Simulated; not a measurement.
# Phonon-limited resistivity of MoP (P-6m2)

Question: is the lattice of MoP (P-6m2) stable, and if so, what are its coupling constant and resistivity?

Calculated with an electronic-structure code; DFT PBE, scalar-relativistic, plane waves, PAW; PAW set soft_1.

**What experiment says.**

For MoP (single crystal grown by chemical vapor transport), “Extremely high conductivity observed in the triple point topological metal MoP” (2019, pmc:6554310) gives, by specific heat: Sommerfeld coefficient γ (electronic specific heat coefficient) 2.37 mJ/(mol K²).

Report form: the programs' logs are mostly left out.

## 1. The structure

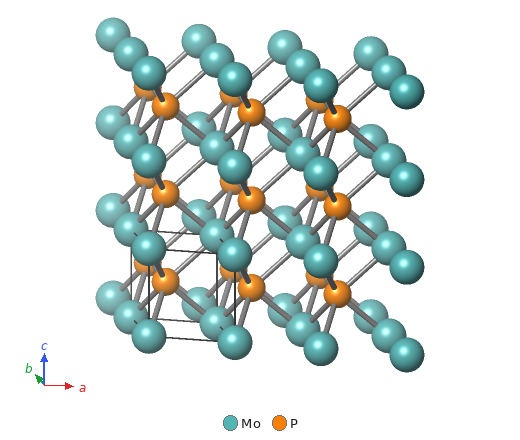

Start, viewed slightly off an axis; molybdenum teal, phosphorus orange. 3×2×3 cells are drawn. Bonds to atoms that aren't drawn are left out. Some periodic images of atoms are drawn too.

## 2. Relaxing cell and atoms

Lattice constant and positions set the bands and the force constants, so the cell is relaxed first.

input.yaml reads:

```yaml
crystal:
  lattice:
    - [3.223, 0.0, 0.0]
    - [-1.6115, 2.7911998764, 0.0]
    - [0.0, 0.0, 3.191]
  atoms:
    - { symbol: Mo, position: [0.0, 0.0, 0.0] }
    - { symbol: P, position: [0.3333333333, 0.6666666667, 0.5] }
kpoints:
  mp_grid: { grid: [12, 12, 10] }
hamiltonian:
  xc: pbe
  pseudopotentials: { kind: paw, paw: { folder: soft_1 } }
scf:
  occupations: { method: gaussian, width: 0.1 }
output:
  forces: true
  stress: true
  eigenvalues: true
relax:
  adjacent_minimum: "off"
  f_tol: 0.005
  max_steps: 80
  cell: { stress_tol: 0.05 }
```

On the command line:

```sh
$ dft run input.yaml --threads 16 --pin off --max-ram 92160MiB --backend cuda --events-out ev --progress --plain --runs-dir out --max-vram 78GiB
```

Run time: 3 s. Hardware: 1 × NVIDIA GB200 with 16 threads of Arm Neoverse V2, shared host; peak memory 1 GiB.

Relaxation path:

```
step  energy less that of the first step (eV)  largest force component (eV/Å)  pressure (GPa)  volume (Å³)
   1                                   0.0000                          0.0000            2.67        28.71
   2                                  -0.0017                          0.0000           -0.76        29.21
   3                                  -0.0031                          0.0000            0.01        29.07
   4                                  -0.0031                          0.0000            0.00        29.07
  5*                                  -0.0031                          0.0000            0.00        29.07
```

Relaxation steps marked * repeat the geometry before them on a plane-wave basis chosen anew for their cell, so energy and pressure can jump there.

The run keeps the 12 symmetry operations that it works with, so distortions that break them were not tested.

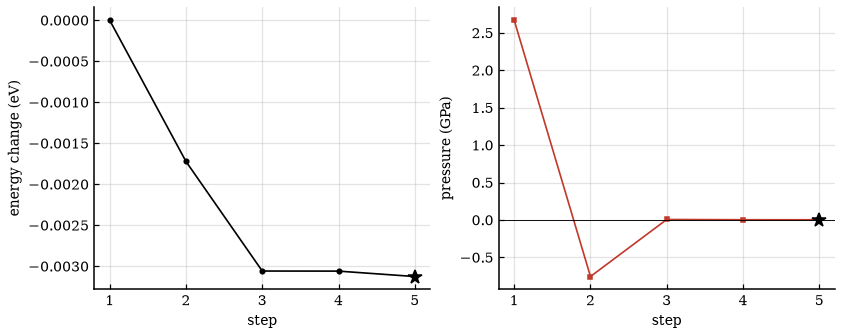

Energy and pressure along the relaxation. Stars mark steps on a basis chosen anew.

```
conventional cell, symmetrised  before  after  change
                         a (Å)   3.223  3.241  +0.6 %
                         b (Å)   3.223  3.241  +0.6 %
                         c (Å)   3.191  3.194  +0.1 %
              volume (Å³/atom)   14.35  14.53  +1.3 %
```

Final coordinates:

```xyz
2
Lattice="3.2414 0.0000 0.0000 -1.6207 2.8072 0.0000 0.0000 0.0000 3.1943" Properties=species:S:1:pos:R:3 pbc="T T T"
Mo    0.0000    0.0000    0.0000
P     0.0000    1.8715    1.5971
```

Numbers from this step:

```
pressure          : 0.003206 GPa
volume per atom   : 14.53 Å³/atom
metallic on mesh  : yes
gap on the k-mesh : 0 eV
```

The largest force is now zero by symmetry and the largest stress component 0.0048 GPa.

## 3. Relaxing tightly for phonons

No force is left; the cell is relaxed once more with another smearing and tight thresholds.

input.yaml, the sections that differ from step 2:

```yaml
crystal:
  lattice:
    - [3.241448501, 0.0, 0.0]
    - [-1.6207242505, 2.8071767469, 0.0]
    - [0.0, 0.0, 3.1942583938]
  atoms:
    - { symbol: Mo, position: [0.0, 0.0, 0.0] }
    - { symbol: P, position: [0.3333333333, 0.6666666667, 0.5] }
scf:
  occupations: { method: methfessel_paxton, width: 0.2 }
relax:
  adjacent_minimum: "off"
  f_tol: 0.001
  max_steps: 60
  cell: { stress_tol: 0.01 }
# kpoints, hamiltonian, output: as in step 2
```

It took 2.3 s on 1 × NVIDIA GB200 with 16 threads; peak memory 1.1 GiB.

Little changed from the start: no atom moved by 0.005 Å and no cell edge by 0.1 %.

Numbers from this step:

- pressure: 0.005768 GPa

The largest force is now zero by symmetry and the largest stress component 0.0097 GPa, small enough for phonons.

## 4. Coupling and resistivity: q 3×3×2, k 9×9×8, scattering 12×12×12

Phonons, couplings and the Boltzmann equation in one run.

input.yaml reads:

```yaml
crystal:
  lattice:
    - [3.2412405761, 0.0, 0.0]
    - [-1.620620288, 2.8069966787, 0.0]
    - [0.0, 0.0, 3.1943006622]
  atoms:
    - { symbol: Mo, position: [0.0, 0.0, 0.0] }
    - { symbol: P, position: [0.3333333333, 0.6666666667, 0.5] }
kpoints:
  mp_grid: { grid: [9, 9, 8] }
hamiltonian:
  xc: pbe
  pseudopotentials: { kind: paw, paw: { folder: soft_1 } }
scf:
  occupations: { method: methfessel_paxton, width: 0.2 }
output:
  eigenvalues: true
phonons:
  method: dfpt
  qmesh: [3, 3, 2]
  temperatures: { t_max: 1000, t_step: 50 }
  qpath:
    path:
      - [[0.0, 0.0, 0.0], [0.5, 0.0, 0.0], [0.33333333, 0.33333333, 0.0], [0.0, 0.0, 0.0], [0.0, 0.0, 0.5], [0.5, 0.0, 0.5], [0.33333333, 0.33333333, 0.5], [0.0, 0.0, 0.5]]
      - [[0.5, 0.0, 0.5], [0.5, 0.0, 0.0]]
    npoints: 6
  electrical_resistivity:
    mesh: [12, 12, 12]
    temperatures: [20.0, 50.0, 80.0, 100.0, 150.0, 200.0, 273.0, 300.0, 400.0, 500.0, 600.0, 800.0]
  superconductivity: { mesh: [12, 12, 12] }
```

Wall time 10 s (1 × NVIDIA GB200 with 16 threads); peak memory 1.1 GiB.

Numbers from this step:

```yaml
zero_point_energy: 0.1038 eV/cell
share_of_imaginary_modes_in_the_plain_interpolation_between_solved_wavevectors: 0
highest_frequency_solved_or_plainly_interpolated: 433.6 cm⁻¹
debye_temperature_second_moment: 552 K
resistivity_at_300_k: 11.88 μΩ cm, mean of the axes
coupling_constant_lambda: 0.2714
density_of_states_at_the_fermi_level: 0.3986 states/eV a spin and cell
log_mean_phonon_energy_omega_log: 27.43 meV
transport_coupling_constant_lambda_tr: 0.3147, 0.3147, 0.3315 (xx, yy, zz)
drude_plasma_energy: 4.985, 4.985, 6.048 eV (xx, yy, zz)
resistivity_times_mean_free_path: 13.05, 13.05, 8.988 × 10⁻¹⁶ Ω m² (xx, yy, zz)
second_moment_phonon_energy_omega: 32.29 meV
coupling_lambda_by_branch: 0.0924, 0.0542, 0.0396, 0.0281, 0.0233, 0.0339 (branches by rank of frequency)
```

The Eliashberg function α²F has structure finer than the step of the table below, so its rows give means over 5 meV, whole bins alone (the curve runs from 0.21 to 53.5 meV). Peaks (meV: height): α²F 20.8: 0.292, 24.1: 0.229, 26.2: 0.199, 29.6: 0.110, 45.6: 0.365, 50.2: 0.287; α²F tr 20.8: 0.419, 24.1: 0.304, 26.2: 0.287, 29.6: 0.129, 45.6: 0.454, 50.2: 0.311.

Eliashberg function α²F against phonon energy; means over each step:

```
phonon energy (meV)      α²F   α²F tr
                  5   5.3e-4   1.1e-4
                 10  0.00458  0.00296
                 15   0.0306   0.0296
                 20    0.166    0.220
                 25    0.152    0.203
                 30   0.0546   0.0686
                 35  0.00104   8.6e-4
                 40   0.0326   0.0320
                 45    0.183    0.203
                 50    0.168    0.155
```

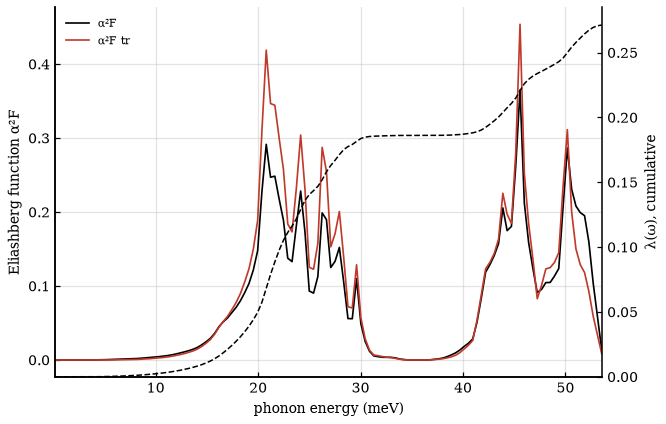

Eliashberg function α²F against phonon energy. The dashed line is the running λ.

Resistivity, by row:

```
T (K)  ρ_xx (μΩ cm)     ρ_yy     ρ_zz  ρ by Ziman's lowest order, mean  ρ by relaxation times, mean  within 2 % of the coarser mesh
   20       7.27e-4  7.27e-4  8.74e-4                         0.001784                     0.001634                              no
   50        0.1838   0.1838    0.121                           0.2896                       0.1732                              no
   80         1.058    1.058   0.6372                            1.278                       0.9044                              no
  100         1.969    1.969    1.183                            2.162                        1.645                              no
  150         4.738    4.738    2.946                            4.676                        3.913                              no
  200          7.67     7.67    4.929                              7.3                        6.363                              no
  273         11.85    11.85    7.846                            11.09                        9.904                              no
  300         13.36    13.36    8.909                            12.47                        11.19                              no
  400          18.8     18.8    12.78                            17.49                        15.82                              no
  500         24.06    24.06    16.59                            22.41                        20.34                              no
  600         29.22    29.22    20.38                            27.27                        24.78                              no
  800          39.3     39.3    28.05                            36.87                        33.55                              no
```

By its own test the run is not converged in the mesh. λ = 0.271 and 11.9 μΩ cm at 300 K. The run's own test puts 66 % between its two finest meshes on the component of the resistivity at 300 K that moves most, so it is not converged. By the run's own test λ moves by 12 % between its two finest scattering meshes.

## 5. Resistivity: q 3×3×3, k 9×9×9, scattering 18×18×12

The next rung changes the q mesh, which sets the reach of the force constants and couplings; the k mesh of the density and its response; the scattering mesh, which samples the Fermi surface; the phonon self-energy between the q points, now taken in.

input.yaml, the sections that differ from step 4:

```yaml
kpoints:
  mp_grid: { grid: [9, 9, 9] }
phonons:
  method: dfpt
  qmesh: [3, 3, 3]
  temperatures: { t_max: 1000, t_step: 50 }
  qpath:
    path:
      - [[0.0, 0.0, 0.0], [0.5, 0.0, 0.0], [0.33333333, 0.33333333, 0.0], [0.0, 0.0, 0.0], [0.0, 0.0, 0.5], [0.5, 0.0, 0.5], [0.33333333, 0.33333333, 0.5], [0.0, 0.0, 0.5]]
      - [[0.5, 0.0, 0.5], [0.5, 0.0, 0.0]]
    npoints: 6
  electrical_resistivity:
    mesh: [18, 18, 12]
    temperatures: [20.0, 50.0, 80.0, 100.0, 150.0, 200.0, 273.0, 300.0, 400.0, 500.0, 600.0, 800.0]
  superconductivity: { mesh: [18, 18, 12] }
# crystal, hamiltonian, scf, output: as in step 4
```

Elapsed: 18 s, on 1 × NVIDIA GB200 with 16 threads; peak memory 2.2 GiB; 2.5 min of CPU time.

Numbers from this step:

- zero-point energy: 0.1043 eV/cell
- highest frequency, solved or plainly interpolated: 434 cm⁻¹
- Debye temperature (second moment): 554 K
- resistivity at 300 K: 11.4 μΩ cm, mean of the axes
- coupling constant λ: 0.2678
- density of states at the Fermi level: 0.4036 states/eV a spin and cell
- log mean phonon energy ħω_log: 27.99 meV
- transport coupling constant λ_tr: 0.3087, 0.3087, 0.3364 (xx, yy, zz)
- Drude plasma energy: 5.056, 5.056, 6.029 eV (xx, yy, zz)
- resistivity times mean free path: 12.73, 12.73, 9.095 × 10⁻¹⁶ Ω m² (xx, yy, zz)
- second-moment phonon energy ħω₂: 32.83 meV
- coupling λ by branch: 0.0891, 0.0565, 0.0353, 0.0266, 0.0224, 0.0378 (branches by rank of frequency)

The Eliashberg function α²F has structure finer than the step of the table below, so its rows give means over 2.5 meV, whole bins alone (the curve runs from 0.21 to 53.5 meV). Peaks (meV: height): α²F 21.61: 0.354, 26.65: 0.185, 30.85: 0.0963, 46.37: 0.351, 49.31: 0.303; α²F tr 21.61: 0.509, 27.91: 0.248, 30.85: 0.116, 46.37: 0.465, 49.31: 0.362.

Eliashberg function α²F against phonon energy; means over each step:

```
phonon energy (meV)      α²F   α²F tr
                2.5   3.6e-5        0
                5.0   4.6e-4   8.4e-5
                7.5  0.00141   6.1e-4
               10.0  0.00387  0.00312
               12.5  0.00946  0.00913
               15.0   0.0246   0.0253
               17.5   0.0557   0.0619
               20.0    0.145    0.193
               22.5    0.215    0.293
               25.0    0.136    0.174
               27.5    0.141    0.194
               30.0   0.0620   0.0754
               32.5   0.0164   0.0205
               35.0        0        0
               37.5  0.00178  0.00124
               40.0   0.0190   0.0154
               42.5    0.102    0.105
               45.0    0.200    0.216
               47.5    0.153    0.176
               50.0    0.233    0.239
```

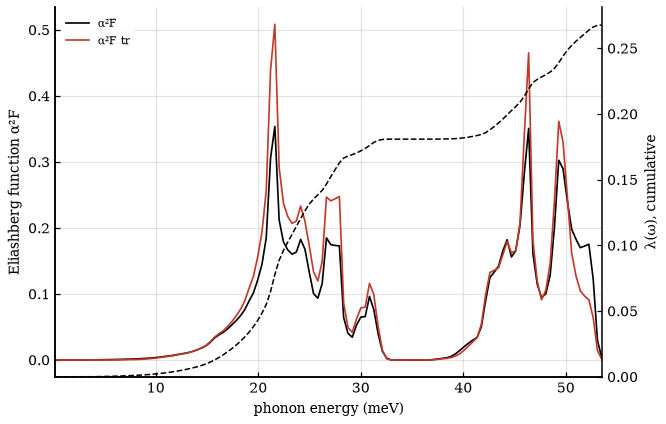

Eliashberg function α²F, plotted against phonon energy. The dashed line is the running λ.

By its own test the run is not converged in the mesh. λ = 0.268 and 11.4 μΩ cm at 300 K, against 0.271 and 11.9 in the run with q 3×3×2, k 9×9×8, scattering 12×12×12 (-1.3 % and -4.0 %). The run's own test puts 65 % between its two finest meshes on the component of the resistivity at 300 K that moves most, more than that change. By the run's own test λ moves by 13 % between its two finest scattering meshes.

## 6. Resistivity: q 6×6×4, k 12×12×12, scattering 24×24×16

The next rung changes the q mesh, which sets the reach of the force constants and couplings; the k mesh of the density and its response; the scattering mesh, which samples the Fermi surface.

input.yaml, the sections that differ from step 5:

```yaml
kpoints:
  mp_grid: { grid: [12, 12, 12] }
phonons:
  method: dfpt
  qmesh: [6, 6, 4]
  temperatures: { t_max: 1000, t_step: 50 }
  qpath:
    path:
      - [[0.0, 0.0, 0.0], [0.5, 0.0, 0.0], [0.33333333, 0.33333333, 0.0], [0.0, 0.0, 0.0], [0.0, 0.0, 0.5], [0.5, 0.0, 0.5], [0.33333333, 0.33333333, 0.5], [0.0, 0.0, 0.5]]
      - [[0.5, 0.0, 0.5], [0.5, 0.0, 0.0]]
    npoints: 6
  electrical_resistivity:
    mesh: [24, 24, 16]
    temperatures: [20.0, 50.0, 80.0, 100.0, 150.0, 200.0, 273.0, 300.0, 400.0, 500.0, 600.0, 800.0]
  superconductivity: { mesh: [24, 24, 16] }
# crystal, hamiltonian, scf, output: as in step 5
```

Elapsed: 76 s, on 1 × NVIDIA GB200 with 16 threads; peak memory 8.3 GiB.

Numbers from this step:

```
zero-point energy                                 : 0.1046 eV/cell
highest frequency, solved or plainly interpolated : 436.7 cm⁻¹
Debye temperature (second moment)                 : 555 K
resistivity at 300 K                              : 11.3 μΩ cm, mean of the axes
coupling constant λ                               : 0.2663
density of states at the Fermi level              : 0.4005 states/eV a spin and cell
log mean phonon energy ħω_log                     : 27.88 meV
transport coupling constant λ_tr                  : 0.3072, 0.3072, 0.327 (xx, yy, zz)
Drude plasma energy                               : 5.08, 5.08, 5.922 eV (xx, yy, zz)
resistivity times mean free path                  : 12.73, 12.73, 9.142 × 10⁻¹⁶ Ω m² (xx, yy, zz)
second-moment phonon energy ħω₂                   : 32.80 meV
coupling λ by branch                              : 0.0894, 0.0557, 0.0356, 0.0265, 0.0216, 0.0377 (branches by rank of frequency)
```

By its own test the run is not converged in the mesh. λ = 0.266 and 11.3 μΩ cm at 300 K, against 0.268 and 11.4 in the run with q 3×3×3, k 9×9×9, scattering 18×18×12 (-0.6 % and -0.9 %).

## 7. Resistivity: q 6×6×4, k 18×18×16, scattering 30×30×24

The next rung changes the k mesh of the density and its response; the scattering mesh, which samples the Fermi surface.

input.yaml: that of step 6 with these lines changed.

```diff
@@ -9,3 +9,3 @@
 kpoints:
-  mp_grid: { grid: [12, 12, 12] }
+  mp_grid: { grid: [18, 18, 16] }
 hamiltonian:
@@ -27,4 +27,4 @@
   electrical_resistivity:
-    mesh: [24, 24, 16]
+    mesh: [30, 30, 24]
     temperatures: [20.0, 50.0, 80.0, 100.0, 150.0, 200.0, 273.0, 300.0, 400.0, 500.0, 600.0, 800.0]
-  superconductivity: { mesh: [24, 24, 16] }
+  superconductivity: { mesh: [30, 30, 24] }
```

Wall time 1.8 min (1 × NVIDIA GB200 with 16 threads); peak memory 8.2 GiB; 15 min of CPU time.

Numbers from this step:

* zero-point energy: 0.1049 eV/cell
* highest frequency, solved or plainly interpolated: 431.5 cm⁻¹
* Debye temperature (second moment): 556 K
* resistivity at 300 K: 11.37 μΩ cm, mean of the axes
* coupling constant λ: 0.2695
* density of states at the Fermi level: 0.3983 states/eV a spin and cell
* log mean phonon energy ħω_log: 27.81 meV
* transport coupling constant λ_tr: 0.3085, 0.3085, 0.3325 (xx, yy, zz)
* Drude plasma energy: 5.088, 5.088, 5.917 eV (xx, yy, zz)
* resistivity times mean free path: 12.74, 12.74, 9.124 × 10⁻¹⁶ Ω m² (xx, yy, zz)
* second-moment phonon energy ħω₂: 32.72 meV
* coupling λ by branch: 0.0914, 0.0565, 0.0357, 0.0262, 0.0217, 0.0381 (branches by rank of frequency)

By its own test the run is not converged in the mesh. λ = 0.270 and 11.4 μΩ cm at 300 K, against 0.266 and 11.3 in the run with q 6×6×4, k 12×12×12, scattering 24×24×16 (+1.2 % and +0.6 %).

## 8. Resistivity: q 6×6×6, k 18×18×18, scattering 36×36×32

input.yaml, the sections that differ from step 7:

```yaml
kpoints:
  mp_grid: { grid: [18, 18, 18] }
phonons:
  method: dfpt
  qmesh: [6, 6, 6]
  temperatures: { t_max: 1000, t_step: 50 }
  qpath:
    path:
      - [[0.0, 0.0, 0.0], [0.5, 0.0, 0.0], [0.33333333, 0.33333333, 0.0], [0.0, 0.0, 0.0], [0.0, 0.0, 0.5], [0.5, 0.0, 0.5], [0.33333333, 0.33333333, 0.5], [0.0, 0.0, 0.5]]
      - [[0.5, 0.0, 0.5], [0.5, 0.0, 0.0]]
    npoints: 6
  electrical_resistivity:
    mesh: [36, 36, 32]
    temperatures: [20.0, 50.0, 80.0, 100.0, 150.0, 200.0, 273.0, 300.0, 400.0, 500.0, 600.0, 800.0]
  superconductivity: { mesh: [36, 36, 32] }
# crystal, hamiltonian, scf, output: as in step 7
```

Run time: 3.7 min. Hardware: 1 × NVIDIA GB200 with 16 threads; peak memory 9.8 GiB; 32 min of CPU time.

This step gave:

- zero-point energy: 0.1050 eV/cell
- highest frequency, solved or plainly interpolated: 431.9 cm⁻¹
- coupling constant λ: 0.2698
- density of states at the Fermi level: 0.4 states/eV a spin and cell
- log mean phonon energy ħω_log: 27.85 meV
- transport coupling constant λ_tr: 0.3093, 0.3093, 0.3324 (xx, yy, zz)
- Drude plasma energy: 5.088, 5.088, 5.931 eV (xx, yy, zz)
- resistivity times mean free path: 12.74, 12.74, 9.077 × 10⁻¹⁶ Ω m² (xx, yy, zz)
- second-moment phonon energy ħω₂: 32.77 meV
- coupling λ by branch: 0.0911, 0.0564, 0.0357, 0.0261, 0.0218, 0.0386 (branches by rank of frequency)

By its own test the run is not converged in the mesh. λ = 0.270 and 11.4 μΩ cm at 300 K, against 0.270 and 11.4 in the run with q 6×6×4, k 18×18×16, scattering 30×30×24 (+0.1 % and +0.0 %).

[end of part 1 of 2]

[Logs are printed without paths, hosts, clocks, repeated set-up lines and the standing remarks that a program may print on its own settings, such as how far it seeks lower states.]

[Hosts, paths, dates, database ids (printed as entryN), source tags and the programs' standing remarks are cut or masked in the printed files.]
